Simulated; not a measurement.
# Charge state −1 of V_O in MgO (Fm-3m)

Wanted: the geometry of V_O at charge −1 in MgO (Fm-3m), and the states that it brings. We take a cell of 54 host atoms with 1 O taken out.

Method: plane-wave PAW DFT, r2SCAN; relaxation and single points of a defect supercell at fixed charge in a uniform background.

### 1. The structure

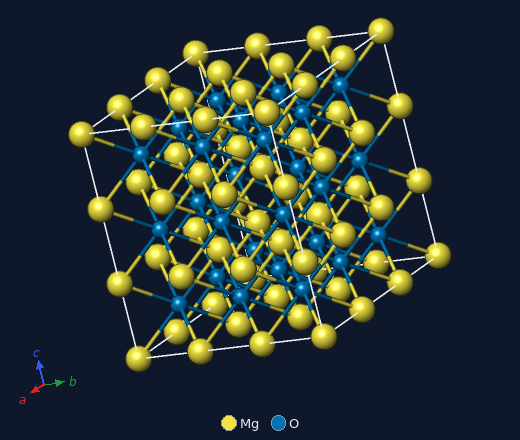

The cell as given, slightly off an axis (magnesium yellow, oxygen blue). Bonds to atoms that aren't drawn are left out. Some periodic images of atoms are drawn too.

The cell holds 53 atoms: 27 Mg and 26 O. Its edges and angles: a = 9.059 Å, b = 9.059 Å, c = 9.059 Å, α = 60.0°, β = 60.0°, γ = 60.0°. It derives from MgO (space group Fm-3m). Nearest the centre at fractional (0.500, 0.500, 0.500): Mg46 at 2.14 Å, Mg50 at 2.14 Å, Mg34 at 2.14 Å, Mg28 at 2.14 Å, Mg44 at 2.14 Å, Mg32 at 2.14 Å, O29 at 3.02 Å, O12 at 3.02 Å. The cell carries charge −1.

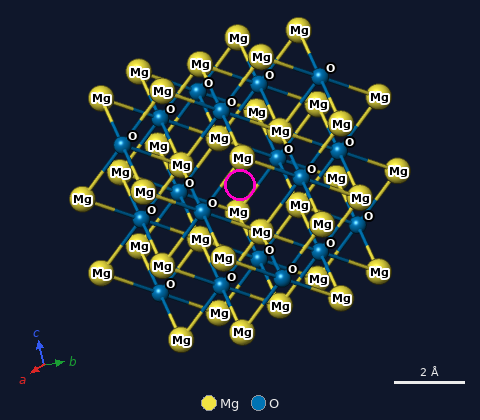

The atoms within 5 Å of the centre. A ring marks the centre wherever it is empty.

Coordinates:

```xyz
53
Lattice="0.0000 6.4059 6.4059 6.4059 0.0000 6.4059 6.4059 6.4059 0.0000" Properties=species:S:1:pos:R:3 pbc="T T T"
Mg    0.0000    0.0000    0.0000
O     2.1353    2.1353    2.1353
Mg    2.1353    2.1353    0.0000
O     4.2706    4.2706    2.1353
Mg    4.2706    4.2706    0.0000
O     6.4059    6.4059    2.1353
Mg    2.1353    0.0000    2.1353
O     4.2706    2.1353    4.2706
Mg    4.2706    2.1353    2.1353
O     6.4059    4.2706    4.2706
Mg    6.4059    4.2706    2.1353
O     8.5412    6.4059    4.2706
Mg    4.2706    0.0000    4.2706
O     6.4059    2.1353    6.4059
Mg    6.4059    2.1353    4.2706
O     8.5412    4.2706    6.4059
Mg    8.5412    4.2706    4.2706
O    10.6765    6.4059    6.4059
Mg    0.0000    2.1353    2.1353
O     2.1353    4.2706    4.2706
Mg    2.1353    4.2706    2.1353
O     4.2706    6.4059    4.2706
Mg    4.2706    6.4059    2.1353
O     6.4059    8.5412    4.2706
Mg    2.1353    2.1353    4.2706
O     4.2706    4.2706    6.4059
Mg    4.2706    4.2706    4.2706
Mg    6.4059    6.4059    4.2706
O     8.5412    8.5412    6.4059
Mg    4.2706    2.1353    6.4059
O     6.4059    4.2706    8.5412
Mg    6.4059    4.2706    6.4059
O     8.5412    6.4059    8.5412
Mg    8.5412    6.4059    6.4059
O    10.6765    8.5412    8.5412
Mg    0.0000    4.2706    4.2706
O     2.1353    6.4059    6.4059
Mg    2.1353    6.4059    4.2706
O     4.2706    8.5412    6.4059
Mg    4.2706    8.5412    4.2706
O     6.4059   10.6765    6.4059
Mg    2.1353    4.2706    6.4059
O     4.2706    6.4059    8.5412
Mg    4.2706    6.4059    6.4059
O     6.4059    8.5412    8.5412
Mg    6.4059    8.5412    6.4059
O     8.5412   10.6765    8.5412
Mg    4.2706    4.2706    8.5412
O     6.4059    6.4059   10.6765
Mg    6.4059    6.4059    8.5412
O     8.5412    8.5412   10.6765
Mg    8.5412    8.5412    8.5412
O    10.6765   10.6765   10.6765
```

The host's dielectric constants go in as inputs: 3.24 for the electrons alone, 10.37 with the ions, from a response run on this crystal (DFPT, PBEsol) at that run's own cell.

The relaxed host is scaled by +1.5 % along all axes; the dielectric constants are those of the unstrained host.

The cell's shortest repeat is 9.1 Å.

Spin is on, and the cell's moment is fixed at 1 μB.

### 2. Relaxation, r2SCAN

Random displacements of about 0.05 Å break the site symmetry at the start, so that the relaxation can reach a distorted minimum if there is one. Forces are taken at one point at (¼, ¼, ¼). The cell holds 1 electron more than the neutral one, with a uniform background that keeps it neutral on the whole. The electron count is odd, so at least one spin is unpaired; this run locks the moment at 1 μB.

qm1_M1.relax/input.yaml

```yaml
crystal:
  lattice:
    - [0.0, 2.13530385, 2.13530385]
    - [2.13530385, 0.0, 2.13530385]
    - [2.13530385, 2.13530385, 0.0]
  atoms:
    - { symbol: Mg, position: [0.0, 0.0, 0.0] }
    - { symbol: O, position: [0.5, 0.5, 0.5] }
  supercell: [3, 3, 3]
  defects: [{ vacancy: 27 }]
total_charge: -1
basis:
  ecutwfc: 500
  xc_grid: 2
hamiltonian:
  xc: r2scan
  pseudopotentials: { kind: paw, paw: { folder: soft_1 } }
kpoints:
  mp_grid: { grid: [1, 1, 1], shift: [0.25, 0.25, 0.25] }
magnetization:
  spin_polarized: true
  initial_magnetization: 1
  spin_locking: { lock_magnetization: hard }
scf:
  occupations: { method: fixed }
  max_iter: 60
output:
  forces: true
  charged_corrections: { epsilon: 3.24, static_epsilon: 10.37 }
relax:
  f_tol: 0.02
  max_steps: 80
  random_displacement: { amplitude: 0.05, seed: 772 }
checkpoint:
  write: "../qm1_M1.relax.run"
  compress: false
  write_wavefunctions: true
  write_every: 100000
```

The run is started by

```console
$ dft run input.yaml --threads 4 --pin off --max-ram 7536MiB --backend cpu --events-out ev --progress --plain --runs-dir out
```

Numbers of over 12 decimals in the logs are rounded to 6 here.

Log:

```text
[... repeated set-up lines and file paths are left out, and long positions are rounded to six places ...]
Warning: This run holds its total moment fixed (magnetization.spin_locking.lock_magnetization: hard) and mixes its density by anderson or broyden (scf.mixing.algorithm, typed or taken by auto). [...]
Engine: dft, aarch64-unknown-linux-gnu
Pseudopotentials: kind: paw
Pseudopotential: Mg, paw, valence charge 10, recommended cutoff 500 eV (meta_gga), soft_1/Mg.paw
Pseudopotential: O, paw, valence charge 6, recommended cutoff 500 eV (meta_gga), soft_1/O.paw
Functional definition: r2SCAN
  parameter k0 = 0.174
  parameter k1 = 0.065
  parameter a1 = 4.9479
  exchange = r2scan_x(k0 = k0, k1 = k1, a1 = a1)
  correlation = r2scan_c
Crystal: 53 atoms, lattice volume = 525.742 Å³
Basis set: ecut = 500 eV, 13371 PW (Γ), exchange–correlation on 144×144×144 points (8 copies of the dense FFT grid, shifted against one another)
Bands: 267, of which v1, the nominal top of the filled ones, is band 214 counted from 1 (213 counted from 0)
Symmetry: 1 space group operations
k-points: 1
Non-local potential: Mg, projectors of the file, l = 0: 3, l = 1: 2, l = 2: 1
Non-local potential: O, projectors of the file, l = 0: 2, l = 1: 2, l = 2: 1
PAW form: soft (Blöchl's): semilocal exchange-correlation on the pseudo side does not see the compensation charge
PAW frozen core: Mg, regenerated for the run's functional (the file was generated under x = pbe(κ = 0.804, μ = 0.219515), c = pbe(β = 0.066725))
PAW frozen core: O, regenerated for the run's functional (the file was generated under x = pbe(κ = 0.804, μ = 0.219515), c = pbe(β = 0.066725))
PAW one-centre angular grid: Mg, 302 points (default); XC on 224 Gauss nodes
PAW one-centre angular grid: O, 302 points (default); XC on 160 Gauss nodes
Initial density: superposition of atomic densities (chi_scale 0.1, normalization cell, long waves kept (reshape's long-wave potential 0.32 eV rms))
Starting moments: Σ|m| = 1 μB on 53 of 53 sites
Initial wavefunctions: pseudopotential atomic-orbital guess
Functional: x = r2scan, c = r2scan; τ floored in thin density (d = 2e-4 eV/Å³)
SCF iter   1: F=—  HF=-66856.553887 eV  |F-HF|=—  |Δ(HF+E_count)|=         —  Δρ=3.79e-2 (↑3.43e-2 ↓3.79e-2)  dr2=1.58e1  dr2_τ=3.43e-1  dr2_m=2.79e-2  M=1.000 μB ∫|m|=1.002 μB  β_m=1.20  ethr=3.10e-3  ⟨swp⟩=5.0  Hψ=1536  notcnv=0  defer=102
preconditioner: auto → Resta (q_TF=auto, 2.635 Å⁻¹)  ε∞=3.1  [insulator: Δε(μ)=0.786 eV  Ē_g=16.368 eV  n_scr=168 (ndim 8)  ℏωp=23.5 eV  f_vac=0.000  ε∞_Penn≈3.1]
spin=Collinear: Resta preconditioning applied to the charge; magnetization (m = ρ↑ − ρ↓) channel mixes plain (no charge-response kernel on spin).
SCF iter   2: F=—  HF=-66862.291101 eV  |F-HF|=—  |Δ(HF+E_count)|=    5.74e0  Δρ=2.53e-2 (↑2.53e-2 ↓2.47e-2)  dr2=8.45e0  dr2_τ=8.02e-2  dr2_m=1.77e-3  M=1.000 μB ∫|m|=1.057 μB  β_m=1.20  ethr=3.10e-3  ⟨swp⟩=3.0  Hψ=948  notcnv=0  defer=100  κ⁻¹=1.0e0(r=1)
SCF iter   3: F=—  HF=-66865.583705 eV  |F-HF|=—  |Δ(HF+E_count)|=    3.29e0  Δρ=8.76e-3 (↑8.04e-3 ↓8.76e-3)  dr2=1.10e0  dr2_τ=2.02e-2  dr2_m=8.67e-3  M=1.000 μB ∫|m|=1.105 μB  β_m=1.20  ethr=1.98e-3  ⟨swp⟩=3.0  Hψ=888  notcnv=0  defer=100  κ⁻¹=1.0e-1(r=2)
SCF iter   4: F=—  HF=-66866.560894 eV  |F-HF|=—  |Δ(HF+E_count)|=   9.77e-1  Δρ=3.84e-3 (↑3.64e-3 ↓3.84e-3)  dr2=1.95e-1  dr2_τ=2.73e-3  dr2_m=1.83e-3  M=1.000 μB ∫|m|=1.062 μB  β_m=1.20  ethr=2.57e-4  ⟨swp⟩=4.0  Hψ=953  notcnv=0  defer=102  κ⁻¹=1.2e-2(r=3)
SCF iter   5: F=—  HF=-66866.639220 eV  |F-HF|=—  |Δ(HF+E_count)|=   7.83e-2  Δρ=1.96e-3 (↑1.96e-3 ↓1.90e-3)  dr2=4.92e-2  dr2_τ=7.91e-4  dr2_m=9.71e-4  M=1.000 μB ∫|m|=1.035 μB  β_m=1.20  ethr=4.56e-5  ⟨swp⟩=3.5  Hψ=865  notcnv=0  defer=103  κ⁻¹=4.4e-3(r=4)
SCF iter   6: F=—  HF=-66866.670063 eV  |F-HF|=—  |Δ(HF+E_count)|=   3.08e-2  Δρ=7.71e-4 (↑7.19e-4 ↓7.71e-4)  dr2=6.63e-3  dr2_τ=1.19e-4  dr2_m=2.46e-4  M=1.000 μB ∫|m|=1.034 μB  β_m=1.20  ethr=1.15e-5  ⟨swp⟩=2.5  Hψ=861  notcnv=0  defer=103  κ⁻¹=1.2e-3(r=5)
SCF iter   7: F=—  HF=-66866.676224 eV  |F-HF|=—  |Δ(HF+E_count)|=   6.16e-3  Δρ=3.07e-4 (↑3.07e-4 ↓2.78e-4)  dr2=9.54e-4  dr2_τ=2.16e-5  dr2_m=8.19e-6  M=1.000 μB ∫|m|=1.039 μB  β_m=1.20  ethr=1.55e-6  ⟨swp⟩=3.0  Hψ=730  notcnv=0  defer=103  κ⁻¹=1.1e-4(r=6)
SCF iter   8: F=—  HF=-66866.677944 eV  |F-HF|=—  |Δ(HF+E_count)|=   1.72e-3  Δρ=1.62e-4 (↑1.59e-4 ↓1.62e-4)  dr2=2.92e-4  dr2_τ=6.97e-6  dr2_m=9.34e-7  M=1.000 μB ∫|m|=1.039 μB  β_m=1.20  ethr=2.23e-7  ⟨swp⟩=2.0  Hψ=598  notcnv=0  defer=103  κ⁻¹=1.5e-5(r=7)
SCF iter   9: F=—  HF=-66866.678584 eV  |F-HF|=—  |Δ(HF+E_count)|=   6.39e-4  Δρ=5.34e-5 (↑4.84e-5 ↓5.34e-5)  dr2=2.97e-5  dr2_τ=6.72e-7  dr2_m=6.08e-7  M=1.000 μB ∫|m|=1.038 μB  β_m=1.20  ethr=6.84e-8  ⟨swp⟩=3.0  Hψ=868  notcnv=0  defer=103  κ⁻¹=3.0e-6(r=8)
SCF iter  10: F=—  HF=-66866.678619 eV  |F-HF|=—  |Δ(HF+E_count)|=   3.51e-5  Δρ=2.32e-5 (↑2.16e-5 ↓2.32e-5)  dr2=4.65e-6  dr2_τ=1.25e-7  dr2_m=6.27e-8  M=1.000 μB ∫|m|=1.038 μB  β_m=1.20  ethr=2.34e-9  ⟨swp⟩=4.5  Hψ=1400  notcnv=0  κ⁻¹=5.4e-7(r=8)
SCF iter  11: F=-66866.678631 eV  HF=-66866.678629 eV  |F-HF|=2.85e-6  |Δ(HF+E_count)|=   9.81e-6  Δρ=1.23e-5 (↑1.23e-5 ↓1.18e-5)  dr2=1.34e-6  dr2_τ=4.05e-8  dr2_m=8.31e-9  M=1.000 μB ∫|m|=1.038 μB  ethr=1.09e-9  ⟨swp⟩=4.0  Hψ=1133  notcnv=0
SCF 1 converged in 11 iterations: F = -66866.678631 eV  dr2 = 1.34e-6
  greatest PAW one-centre occupation: 1.000 electrons in one spin orbital (limit 2), on the Mg atom at site 22 (counted from 0), in its partial waves of l = 0
relax step   1: F+E_penalty+E_count = -66866.67863148 eV  Δ(F+E_penalty+E_count) = +0.000e0 eV  max|allowed force component| = 7.407e-1 eV/Å  Δτ_max = 0.0000 Å  (11 SCF iters, dr2 threshold 1.00e-5 eV, accepted)
[... the SCF cycles and remarks between the steps are left out from here to the last step ...]
relax step   2: F+E_penalty+E_count = -66867.16149917 eV  Δ(F+E_penalty+E_count) = -4.829e-1 eV  max|allowed force component| = 3.375e-1 eV/Å  Δτ_max = 0.0649 Å  (7 SCF iters, dr2 threshold 3.43e-5 eV, accepted)
relax step   3: F+E_penalty+E_count = -66867.36047010 eV  Δ(F+E_penalty+E_count) = -1.990e-1 eV  max|allowed force component| = 4.911e-2 eV/Å  Δτ_max = 0.0488 Å  (8 SCF iters, dr2 threshold 7.12e-6 eV, accepted)
relax step   4: F+E_penalty+E_count = -66867.35995766 eV  Δ(F+E_penalty+E_count) = +5.124e-4 eV  max|allowed force component| = 4.857e-2 eV/Å  Δτ_max = 0.0068 Å  (8 SCF iters, rejected (line search))
SCF iter   1: F=—  HF=-66867.360553 eV  |F-HF|=—  |Δ(HF+E_count)|=         —  Δρ=1.49e-4 (↑1.39e-4 ↓1.49e-4)  dr2=2.36e-4  dr2_τ=6.31e-4  dr2_m=3.24e-6  M=1.000 μB ∫|m|=1.037 μB  β_m=1.20  ethr=6.42e-7  ⟨swp⟩=5.0  Hψ=957  notcnv=0  defer=103
SCF iter   2: F=—  HF=-66867.360672 eV  |F-HF|=—  |Δ(HF+E_count)|=   1.18e-4  Δρ=1.06e-4 (↑1.06e-4 ↓1.04e-4)  dr2=1.23e-4  dr2_τ=2.88e-6  dr2_m=6.34e-8  M=1.000 μB ∫|m|=1.037 μB  β_m=1.20  ethr=5.52e-8  ⟨swp⟩=2.0  Hψ=994  notcnv=0  defer=103  κ⁻¹=1.0e0(r=1)
SCF iter   3: F=—  HF=-66867.360701 eV  |F-HF|=—  |Δ(HF+E_count)|=   2.93e-5  Δρ=5.58e-5 (↑5.40e-5 ↓5.58e-5)  dr2=3.33e-5  dr2_τ=8.04e-7  dr2_m=6.91e-8  M=1.000 μB ∫|m|=1.037 μB  β_m=1.20  ethr=2.87e-8  ⟨swp⟩=2.0  Hψ=855  notcnv=0  defer=99  κ⁻¹=4.6e-2(r=2)
SCF iter   4: F=—  HF=-66867.361257 eV  |F-HF|=—  |Δ(HF+E_count)|=   5.56e-4  Δρ=1.15e-5 (↑1.15e-5 ↓1.14e-5)  dr2=1.49e-6  dr2_τ=1.92e-8  dr2_m=1.85e-8  M=1.000 μB ∫|m|=1.037 μB  β_m=1.20  ethr=7.80e-9  ⟨swp⟩=2.0  Hψ=862  notcnv=0  defer=99  κ⁻¹=1.9e-3(r=3)
SCF iter   5: F=—  HF=-66867.361258 eV  |F-HF|=—  |Δ(HF+E_count)|=   9.34e-7  Δρ=6.08e-6 (↑6.08e-6 ↓5.34e-6)  dr2=3.43e-7  dr2_τ=4.07e-9  dr2_m=7.07e-9  M=1.000 μB ∫|m|=1.037 μB  β_m=1.20  ethr=3.48e-10  ⟨swp⟩=2.0  Hψ=860  notcnv=0  defer=99  κ⁻¹=5.8e-4(r=4)
SCF iter   6: F=—  HF=-66867.361258 eV  |F-HF|=—  |Δ(HF+E_count)|=   2.38e-7  Δρ=3.45e-6 (↑3.15e-6 ↓3.45e-6)  dr2=1.23e-7  dr2_τ=1.65e-9  dr2_m=4.17e-10  M=1.000 μB ∫|m|=1.037 μB  β_m=1.20  ethr=2.34e-11  ⟨swp⟩=4.0  Hψ=1379  notcnv=0  κ⁻¹=4.7e-5(r=5)
SCF iter   7: F=—  HF=-66867.361258 eV  |F-HF|=—  |Δ(HF+E_count)|=   7.91e-8  Δρ=1.20e-6 (↑1.20e-6 ↓9.21e-7)  dr2=1.18e-8  dr2_τ=2.71e-10  dr2_m=4.27e-10  M=1.000 μB ∫|m|=1.037 μB  β_m=1.20  ethr=2.34e-11  ⟨swp⟩=3.0  Hψ=1342  notcnv=0  κ⁻¹=1.9e-5(r=6)
SCF iter   8: F=-66867.361258 eV  HF=-66867.361258 eV  |F-HF|=1.78e-9  |Δ(HF+E_count)|=   7.95e-9  Δρ=4.09e-7 (↑4.09e-7 ↓4.09e-7)  dr2=2.20e-9  dr2_τ=4.96e-11  dr2_m=7.68e-12  M=1.000 μB ∫|m|=1.037 μB  ethr=2.75e-12  ⟨swp⟩=3.0  Hψ=971  notcnv=0
SCF 5 converged in 8 iterations: F = -66867.361258 eV  dr2 = 2.20e-9
relax step   5: F+E_penalty+E_count = -66867.36125838 eV  Δ(F+E_penalty+E_count) = -7.883e-4 eV  max|allowed force component| = 7.267e-3 eV/Å  Δτ_max = 0.0033 Å  (8 SCF iters, accepted)
NSCF: frozen V_eff on 1 k-points
the band table was solved once a step of the walk had ended and its energy, with any forces and stress, was formed, with the checks that follow a solve (2220 applications of the Hamiltonian). They found nothing against the state; [...]
iter 1 solved again at ethr=1.00e-12 eV; its pass at ethr=3.10e-3 eV (dr2=2.21e-9 eV) is discarded
SCF iter   1: F=—  HF=-66867.361258 eV  |F-HF|=—  |Δ(HF+E_count)|=         —  Δρ=4.11e-7 (↑4.10e-7 ↓4.11e-7)  dr2=2.19e-9  dr2_τ=5.02e-11  dr2_m=7.64e-12  M=1.000 μB ∫|m|=1.037 μB  β_m=1.20  ethr=1.00e-12  ⟨swp⟩=2.5  Hψ=1889  notcnv=0
SCF iter   2: F=-66867.361258 eV  HF=-66867.361258 eV  |F-HF|=1.16e-9  |Δ(HF+E_count)|=  9.60e-10  Δρ=3.01e-7 (↑3.01e-7 ↓3.00e-7)  dr2=1.21e-9  dr2_τ=2.68e-11  dr2_m=4.37e-13  M=1.000 μB ∫|m|=1.037 μB  ethr=1.00e-12  ⟨swp⟩=2.0  Hψ=969  notcnv=0
SCF 6 converged in 2 iterations: F = -66867.361258 eV  dr2 = 1.21e-9
NSCF: frozen V_eff on 1 k-points
the band table was solved once a step of the walk had ended and its energy, with any forces and stress, was formed, with the checks that follow a solve (1562 applications of the Hamiltonian). They found nothing against the state; [...]
SCF converged after 2 iterations
Stability not checked: this state was not tested for a lower state beside it, because the mixer in use, unlike msr1, does not test its closes by its own steps (another_mixer; see scf.mixing.algorithm and scf.lower_state_search)
Magnetization: 1.0000 μB (214.0000 up, 213.0000 down)
Absolute magnetization: 1.0361 μB (∫|ρ↑−ρ↓|, with the PAW one-centre terms)
Spin contamination: 0.0005 ħ² per cell (⟨S²⟩ above its minimum at these occupations)
Per-site moments (μB) at R_I (Å): [(0.00758833, 0.881072), (0.00871146, 0.880920), (0.00475075, 0.878793), [... 50 left out ...]
Free energy (F): -66867.361258 eV
Harris-Foulkes:  -66867.361258 eV  (|F-HF|=1.16e-9)
Internal energy: -66867.361258 eV  (E = F + TS)
E sigma→0 (E₀):  -66867.361258 eV
Fermi energy:    12.920421 (↑ 12.920421, ↓ 9.646897) eV
--- Per-component energies (eV) ---
  E_band       = -8738.379672
  E_kinetic    = 6414.936881
  E_local      = -46825.271176  (includes V_loc(G=0)·N_el)
  E_nonlocal   = 6610.075912
  E_hartree    = 15651.226843
  E_xc         = -2591.325482
  E_vxc        = -3734.842468  (∫ρ·V_xc dr)
  E_paw        = -12505.397283  (= ΣΔE_a)
  E_vpaw       = -2745.458953  (= ΣTr[D̂ρ^β])
  E_aug_tail   = 0.005262  (compensation charges beyond the density's cutoff)
  E_vtau       = 239.721252  (kinetic-family band-sum trace: ∫τ·v_τ [+ j·A + Jᵃ·Aᵃ] dr)
  E_ewald      = -33620.074128
  E_core_change = -1.538087  (= ΣΔE_core)
  E_smearing   = -0.000000  (= −TS)
  E_closure    = 0.000000  (closes the sum)
  E_deformation_potential = -17.349371  (in the stress; not in F)
  Σ components = -66867.361258   (vs F -66867.361258, Δ=0.00e0)
--- Forces (eV/Å), atoms counted from 1 ---
  atom   1  Mg    -0.00057886    -0.00093549     0.00178101
  atom   2  O     -0.00057693    -0.00024529    -0.00103712
  [... 9 atoms left out ...]
  atom  12  O      0.00389149     0.00327819    -0.00132738
  [... 3 atoms left out ...]
  atom  16  O     -0.00110984    -0.00007643    -0.00023168
  [... 11 atoms left out ...]
  atom  28  Mg    -0.00268834     0.00343532     0.00022372
  atom  29  O     -0.00296482     0.00149199     0.00308449
  [... 1 atom left out ...]
  atom  31  O     -0.00176769     0.00203307    -0.00115347
  atom  32  Mg    -0.00505630     0.00362956     0.00072480
  [... 1 atom left out ...]
  atom  34  Mg     0.00227598     0.00432217     0.00363679
  [... 9 atoms left out ...]
  atom  44  Mg    -0.00035116    -0.00079053    -0.00702515
  [... 1 atom left out ...]
  atom  46  Mg     0.00281404    -0.00088658     0.00405043
  [... 3 atoms left out ...]
  atom  50  Mg     0.00396224    -0.00263326     0.00185975
  [... 3 atoms left out ...]
  max |Σ_I F_I| component: 2.74e-2 eV/Å
--- Charged-cell corrections in eV (Makov–Payne, q = -1.000 e, ε = 10.370) ---
  F (periodic)     = -66867.361258  (uncorrected; the corrections below are reported, never added to it)
  E_corr1          = +0.248461  (monopole, q²α_M/2εL)
  F Makov-Payne    = -66867.112797  (F + E_corr1; no measured alignment; for a localised charge, not one spread in a band: unchecked)
  no potential alignment in this run, which stands beside a crystal: run the host's input off dft write-host-input, and read the two finished runs by dft place-levels (neither reads a slab, a wire or a sheet, whose cell leaves a vacuum)
--- Band table (eV) ---
  k-point 0 ↑: bands = ["-68.0978", "-68.0961", "-68.0957", "-68.0954", [... 259 left out ...] "20.0020", "20.1897", "20.1903", "20.2347"]
  k-point 0 ↓: bands = ["-68.0942", "-68.0921", "-68.0919", "-68.0915", [... 259 left out ...] "20.0756", "20.2699", "20.2705", "20.3121"]
--- Relaxed structure (5 steps of the walk, 4 accepted, 0 SCFs on fresh bases) ---
  F+E_penalty+E_count = -66867.36125838 eV   max|allowed force component| = 7.267e-3 eV/Å
  atoms:
    - { symbol: Mg, position: [0.000299, -0.000152, 0.000191] }
    - { symbol: O, position: [0.166954, 0.166527, 0.166740] }
    [... 9 atoms left out ...]
    - { symbol: O, position: [0.166006, 0.499898, 0.834368] }
    [... 3 atoms left out ...]
    - { symbol: O, position: [0.165956, 0.834259, 0.500144] }
    [... 11 atoms left out ...]
    - { symbol: Mg, position: [0.331765, 0.331505, 0.668086] }
    - { symbol: O, position: [0.500096, 0.499775, 0.834724] }
    [... 1 atom left out ...]
    - { symbol: O, position: [0.500284, 0.834265, 0.165828] }
    - { symbol: Mg, position: [0.331711, 0.668009, 0.331662] }
    [... 1 atom left out ...]
    - { symbol: Mg, position: [0.332269, 0.668355, 0.668580] }
    [... 9 atoms left out ...]
    - { symbol: Mg, position: [0.668316, 0.331544, 0.331603] }
    [... 1 atom left out ...]
    - { symbol: Mg, position: [0.668737, 0.331845, 0.668658] }
    [... 3 atoms left out ...]
    - { symbol: Mg, position: [0.668785, 0.668277, 0.332217] }
    [... 3 atoms left out ...]
```

Run time: 2.7 min. Hardware: 4 threads of Arm Neoverse V1, shared host; peak memory 2.4 GiB.

Step by step:

```csv
step,energy less that of the first step (eV),largest force component (eV/Å)
1,0.0000,0.7407
2,-0.4829,0.3375
3,-0.6818,0.0491
4,-0.6813,0.0486
5,-0.6826,0.0073
```

Relaxation step 4 was tried and not accepted.

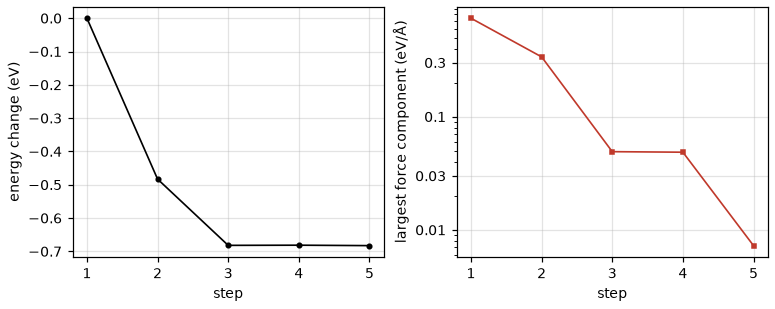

Energy and largest force along the relaxation.

The atoms that moved most (Å, from the sites as typed, ahead of the random displacement, the mean shift of all atoms taken out):

```csv
atom,dx,dy,dz,length
Mg32,-0.002,-0.024,-0.003,0.024
Mg46,0.003,0.023,0.002,0.024
Mg28,-0.003,-0.004,-0.023,0.024
Mg44,-0.023,-0.003,-0.002,0.023
Mg34,0.023,0.003,0.003,0.023
Mg50,0.003,0.004,0.023,0.023
O33,0.007,-0.002,0.007,0.011
O29,0.007,0.007,-0.002,0.010
```

The largest force component ends at 0.0073 eV/Å, within the tolerance of 0.02 eV/Å. The energy fell by 0.68 eV, counted from the randomly displaced start.

Neighbours of the ideal centre at the end:

```csv
atom,distance (Å)
Mg32,2.156
Mg28,2.157
Mg44,2.158
Mg34,2.158
Mg50,2.159
Mg46,2.161
O10,3.026
O16,3.027
O26,3.027
O12,3.027
O22,3.028
O31,3.028
O43,3.030
O24,3.030
O39,3.030
O33,3.031
```

[end of part 1 of 2]

[Logs are printed without paths, hosts, clocks, repeated set-up lines and the standing remarks that a program may print on its own settings, such as how far it seeks lower states.]

[Hosts, paths, dates, database ids (printed as entryN), source tags and the programs' standing remarks are cut or masked in the printed files.]

[A defect's name tells the site on which it was built; relaxed atoms can leave that site.]

[For some hosts the program warned that the k-mesh of the response run may be too coarse for force constants and the static dielectric constant; such warnings are not shown here.]
